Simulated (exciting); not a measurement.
# The O K absorption edge of SrAs₂O₆ from the Bethe–Salpeter equation

SrAs₂O₆ (space group P3̄1m, No. 162), a = 4.879 Å and c = 5.451 Å. The absorbing O atom has two As at 1.84 Å as nearest neighbours. The all-electron program exciting solved the Bethe–Salpeter equation for the O K edge on LDA bands, with 43 empty bands on 3 × 3 × 3 k-points and a Lorentzian half width of 0.45 eV. The curves differ in how much of the interaction between the excited electron and the core hole they keep.

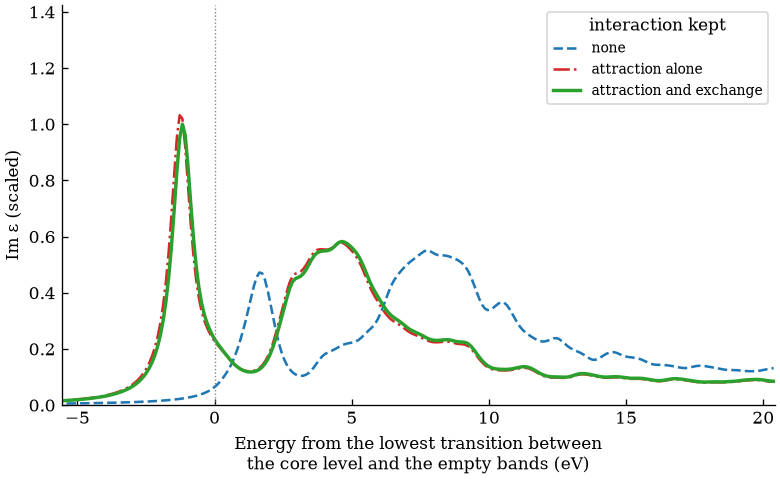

In the range drawn the curve without any interaction is highest at 7.8 eV, the one with the full interaction at −1.2 eV. Of the absorption drawn, the part below 3 eV rises from 16 to 35 %: the attraction between the electron and the hole moves weight down. The maximum at −1.2 eV lies under the onset: there the electron is bound to the core hole. On 27 k-points such energies aren't converged. With 27 k-points the small features at higher energy aren't all real. The computed onset is no measured edge energy, so only energy differences are shown. The run says nothing on whether this crystal structure is the stable one.

Wall times in the study that this comes from, which may hold more runs than are used here (exciting, LDA, LAPW, SrAs2O6, 9 atoms, k-mesh 3×3×3), on shared hosts:

| run | empty bands | hardware | runs | wall time |
| --- | --- | --- | --- | --- |
| SCF | – | 2 MPI ranks of Arm Neoverse V1 | 2 | 4.8 to 5 min each |
| core-level BSE | 43 | 2 MPI ranks of Arm Neoverse V1 | 1 | 35 min |
| independent-particle core spectrum, from stored matrix elements | 43 | 2 threads of Arm Neoverse V1 | 1 | 3 s |
| core-level BSE without exchange, from stored matrix elements | 43 | 2 threads of Arm Neoverse V1 | 1 | 15 s |

Each time is that of one step. Some steps read the files of earlier runs, which need not all be listed here.
